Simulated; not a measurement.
## Single-point calculation of TaN

System: TaN (P-62m, 6 atoms in the cell).
Method: DFT, r2SCAN, plane waves, PAW, no spin polarisation.

The structure derives from an entry of the Crystallography Open Database. Figures and captions count atoms from 1; the log counts them from 0 in places.

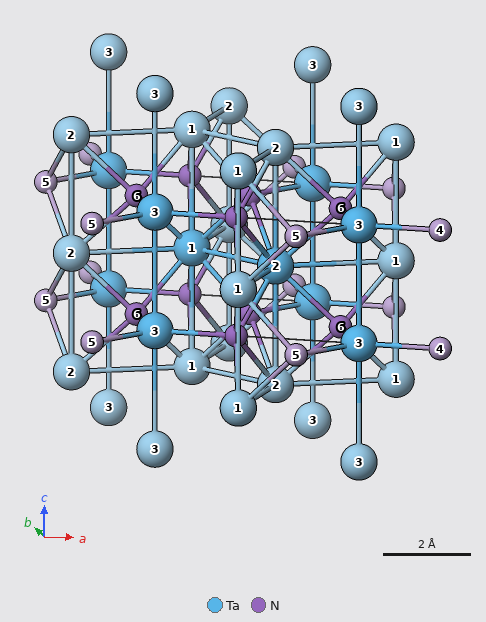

**Figure 1.** The structure as given in the input (ball-and-stick view of the cell of the calculation, seen slightly off an axis; neighbours outside the cell are drawn fainter; atoms are numbered from 1 in the order of the input).

Input file:
```yaml
crystal:
  lattice:
    - [4.9498855714, 0.0, 0.0]
    - [-2.4749427857, 4.2867266507, 0.0]
    - [0.0, 0.0, 2.7979580411]
  atoms:
    - { symbol: Ta, position: [0.3333333333, 0.6666666667, 0.5] }
    - { symbol: Ta, position: [0.6666666667, 0.3333333333, 0.5] }
    - { symbol: Ta, position: [0.0, 0.0, 0.0] }
    - { symbol: "N", position: [0.3980510196, 0.0, 0.0] }
    - { symbol: "N", position: [0.6019489804, 0.6019489804, 0.0] }
    - { symbol: "N", position: [0.0, 0.3980510196, 0.0] }
basis:
  ecutwfc: 500
kpoints:
  mp_grid: { grid: [12, 12, 12] }
hamiltonian:
  xc: r2scan
scf:
  occupations: { method: gaussian, width: 0.2 }
output:
  forces: true
  eigenvalues: true
  stress: true
```

Command:
```bash
dft run input.yaml --threads 1 --pin off --max-ram 2560MiB --backend cpu --events-out ev --progress --plain --runs-dir out
```

What the program printed:
```
Engine: dft, x86_64-unknown-linux-gnu
Pseudopotentials: kind: paw
Pseudopotential: Ta, paw, valence charge 13, recommended cutoff 500 eV (meta_gga), Ta.paw
Pseudopotential: N, paw, valence charge 5, recommended cutoff 500 eV (meta_gga), N.paw
Functional definition: r2SCAN
  parameter k0 = 0.174
  parameter k1 = 0.065
  parameter a1 = 4.9479
  exchange = r2scan_x(k0 = k0, k1 = k1, a1 = a1)
  correlation = r2scan_c
Crystal: 6 atoms, lattice volume = 59.369 Å³
Basis set: ecut = 500 eV, 1505 PW (Γ), exchange–correlation on 160×160×96 points (64 copies of the dense FFT grid, shifted against one another)
Bands: 33, of which v1, the nominal top of the filled ones, is band 27 counted from 1 (26 counted from 0)
Symmetry: 12 space group operations
Space group: P-62m (ITA 189), of the structure as read, at distance tolerance 3.9e-5 Å
k-points: 133 of 1728 (time reversal used)
Non-local potential: Ta, projectors of the file, l = 0: 3, l = 1: 2, l = 2: 2, l = 3: 1
Non-local potential: N, projectors of the file, l = 0: 2, l = 1: 2, l = 2: 1
PAW form: soft (Blöchl's): semilocal exchange-correlation on the pseudo side does not see the compensation charge
PAW frozen core: Ta, regenerated for the run's functional (the file was generated under x = pbe(κ = 0.804, μ = 0.2195149727645171), c = pbe(β = 0.06672455060314922))
PAW frozen core: N, regenerated for the run's functional (the file was generated under x = pbe(κ = 0.804, μ = 0.2195149727645171), c = pbe(β = 0.06672455060314922))
PAW one-centre angular grid: Ta, 590 points (default); XC on 160 Gauss nodes
PAW one-centre angular grid: N, 302 points (default); XC on 160 Gauss nodes
Initial density: superposition of atomic densities (neutral atoms: chi_scale 0, normalization atom), corrected by the library's trained network
Initial wavefunctions: pseudopotential atomic-orbital guess
Functional: x = r2scan, c = r2scan; τ floored in thin density (d = 2e-4 eV/Å³)
SCF iter   1: F=—  HF=-30993.748851 eV  |F-HF|=—  |Δ(HF+E_count)|=         —  Δρ=1.30e-2  dr2=5.43e-2  dr2_τ=6.74e-1  ethr=1.77e-3  ⟨swp⟩=5.1  Hψ=18353  notcnv=0
preconditioner: auto → Kerker (q_TF=auto, 2.686 Å⁻¹)  [metal: Δε(μ)=0.015 eV  Ē_g=11.196 eV  σ=0.200 eV  W_gap=0.04  n_scr=26 (ndim 8)  ℏωp=26.4 eV  f_vac=0.000  D(μ)=0.39/eV (n_scr^D=0)]
SCF iter   2: F=—  HF=-30994.078240 eV  |F-HF|=—  |Δ(HF+E_count)|=   3.29e-1  Δρ=9.88e-3  dr2=3.63e-2  dr2_τ=1.90e-3  ethr=1.01e-4  ⟨swp⟩=2.0  Hψ=8743  notcnv=0  defer=10
SCF iter   3: F=—  HF=-30994.091377 eV  |F-HF|=—  |Δ(HF+E_count)|=   1.31e-2  Δρ=4.64e-3  dr2=1.19e-2  dr2_τ=3.50e-3  ethr=6.73e-5  ⟨swp⟩=2.0  Hψ=6211  notcnv=0  defer=10
SCF iter   4: F=—  HF=-30994.090074 eV  |F-HF|=—  |Δ(HF+E_count)|=   1.30e-3  Δρ=2.83e-3  dr2=4.65e-3  dr2_τ=3.02e-4  ethr=2.20e-5  ⟨swp⟩=2.1  Hψ=5981  notcnv=0  defer=10
SCF iter   5: F=—  HF=-30994.089185 eV  |F-HF|=—  |Δ(HF+E_count)|=   8.89e-4  Δρ=3.72e-4  dr2=6.10e-5  dr2_τ=2.70e-6  ethr=8.61e-6  ⟨swp⟩=2.0  Hψ=6209  notcnv=0  defer=10
SCF iter   6: F=—  HF=-30994.089215 eV  |F-HF|=—  |Δ(HF+E_count)|=   3.01e-5  Δρ=5.01e-5  dr2=8.93e-7  dr2_τ=7.94e-8  ethr=1.13e-7  ⟨swp⟩=2.2  Hψ=6560  notcnv=0  defer=68
SCF iter   7: F=—  HF=-30994.089216 eV  |F-HF|=—  |Δ(HF+E_count)|=   1.02e-6  Δρ=1.98e-5  dr2=2.14e-7  dr2_τ=1.19e-8  ethr=1.85e-10  ⟨swp⟩=10.8  Hψ=21391  notcnv=0
SCF iter   8: F=-30994.089216 eV  HF=-30994.089216 eV  |F-HF|=5.42e-10  |Δ(HF+E_count)|=   4.06e-8  Δρ=2.75e-6  dr2=4.68e-9  dr2_τ=3.32e-10  ethr=1.85e-10  ⟨swp⟩=5.0  Hψ=15147  notcnv=0
SCF 1 converged in 8 iterations: F = -30994.089216 eV  dr2 = 4.68e-9
  greatest PAW one-centre occupation: 0.998 electrons in one spin orbital (limit 2), on the Ta atom at site 2 (counted from 0), in its partial waves of l = 0
```

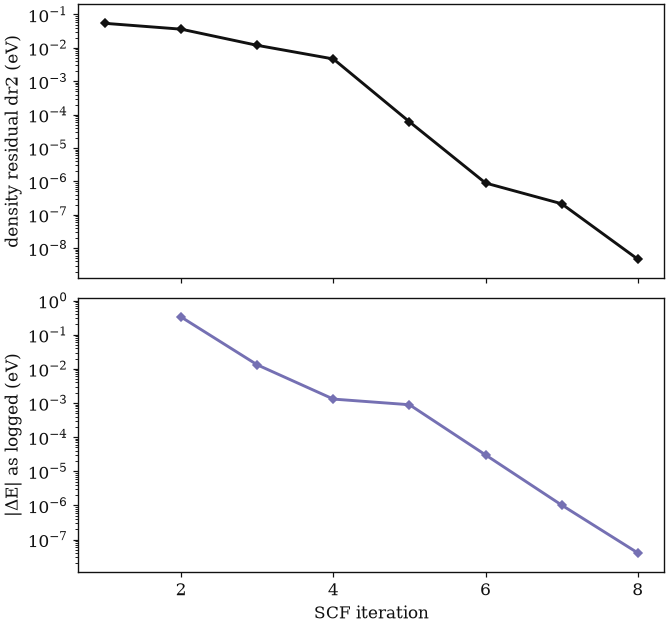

**Figure 2.** Convergence of the self-consistent field: density residual dr2 and size of the energy change against the SCF iteration. The residual falls at every step.

```
SCF converged after 8 iterations
Free energy (F): -30994.089216 eV
Harris-Foulkes:  -30994.089216 eV  (|F-HF|=5.42e-10)
Internal energy: -30994.081592 eV  (E = F + TS)
E sigma→0 (E₀):  -30994.085404 eV
Entropy (-TS):   -0.007625 eV (-1.271 meV/atom)
Fermi energy:    22.982644 eV
--- Per-component energies (eV) ---
  E_band       = -109.998258
  E_kinetic    = 1537.808908
  E_local      = -1761.973779  (includes V_loc(G=0)·N_el)
  E_nonlocal   = 187.046417
  E_hartree    = 623.016266
  E_xc         = -805.887216
  E_vxc        = -937.710492  (∫ρ·V_xc dr)
  E_paw        = -25662.716265  (= ΣΔE_a)
  E_vpaw       = -429.340328  (= ΣTr[D̂ρ^β])
  E_aug_tail   = 0.000298  (compensation charges beyond the density's cutoff)
  E_vtau       = 48.138723  (kinetic-family band-sum trace: ∫τ·v_τ [+ j·A + Jᵃ·Aᵃ] dr)
  E_ewald      = -5109.018685
  E_core_change = -2.357535  (= ΣΔE_core)
  E_smearing   = -0.007625  (= −TS)
  E_closure    = 0.000000  (closes the sum)
  Σ components = -30994.089216   (vs F -30994.089216, Δ=0.00e0)
--- Forces (eV/Å), atoms counted from 1 ---
  atom   1  Ta     0.00000000    -0.00000000     0.00000000
  atom   2  Ta    -0.00000000    -0.00000000     0.00000000
  atom   3  Ta    -0.00000000     0.00000000     0.00000000
  atom   4  N     -0.00202906     0.00000000     0.00000000
  atom   5  N      0.00101453     0.00175722     0.00000000
  atom   6  N      0.00101453    -0.00175722     0.00000000
  max |Σ_I F_I| component: 3.29e-16 eV/Å
--- Stress (GPa, compression-positive) ---
       60.002306       0.000000       0.000000
        0.000000      60.002306       0.000000
        0.000000       0.000000      59.919108
  P = ⅓ Tr σ = 59.9746 GPa (599.746 kbar)
--- Band table (eV; the first three rows and the last of 133) ---
  k-point 0: bands = ["-48.1747", "-48.0797", "-47.5127", "-14.6999", "-14.6999", "-14.1745", "-14.1745", "-13.8407", "-13.6338", "-13.5752", "-13.5752", "-12.7936", "2.3382", "5.7952", "5.7952", "12.0606", "15.2881", "15.2881", "15.4513", "15.8826", "15.8826", "17.1963", "17.1963", "17.8405", "19.0414", "20.8254", "21.7578", "21.7578", "23.6007", "23.6007", "25.3738", "25.3738", "25.5009"]
  k-point 1: bands = ["-48.1691", "-48.0745", "-47.5079", "-14.6820", "-14.6820", "-14.1561", "-14.1561", "-13.9415", "-13.7201", "-13.5758", "-13.5758", "-12.8685", "2.5184", "5.7188", "5.7188", "12.3529", "15.0984", "15.0984", "15.5904", "15.9114", "15.9114", "17.1218", "17.1218", "17.5270", "19.2463", "21.2078", "21.3388", "21.3388", "24.1490", "24.1490", "25.3943", "25.3943", "25.6260"]
  k-point 2: bands = ["-48.1538", "-48.0600", "-47.4950", "-14.6326", "-14.6326", "-14.2086", "-14.1036", "-14.1036", "-13.9502", "-13.5796", "-13.5796", "-13.0688", "3.0169", "5.5074", "5.5074", "13.1711", "14.6772", "14.6772", "15.6973", "15.9613", "15.9613", "16.8448", "16.8448", "16.9581", "20.0447", "20.8469", "20.8469", "22.1378", "24.6847", "24.6847", "25.3986", "25.3986", "25.9943"]
  k-point 132: bands = ["-48.0456", "-48.0456", "-47.4416", "-15.0520", "-15.0520", "-14.5613", "-14.1079", "-14.1079", "-13.7660", "-13.6986", "-13.6575", "-13.6575", "4.2252", "5.3412", "5.3412", "13.6215", "13.6215", "14.4142", "14.4142", "14.9143", "15.0092", "15.1178", "18.3238", "18.3238", "19.7196", "19.7196", "20.9374", "26.0211", "26.0211", "26.2099", "26.3189", "26.3189", "27.8699"]
```

Summary:

```csv
quantity,value
outcome,converged
space group (tolerance 0.01 Å),P-62m (189)
electrons treated,54
free energy,−30994.0892 eV
Fermi energy,22.983 eV
gap on the k-point mesh,none (metallic)
pressure,59.97 GPa
largest force (length of the vector),0.002 eV/Å
hardware,"1 thread of Intel Xeon (Granite Rapids), 192 GiB of memory available, shared host"
wall time,25 s
peak memory,0.67 GiB
```

Notes:

Settings chosen away from the usual ones: scf.occupations.width set to 0.2 (from 0.1). These settings are looser than, or depart from, a standard set-up, so the numbers are not reference values for this system. Spin–orbit coupling is left out, which matters for Ta.
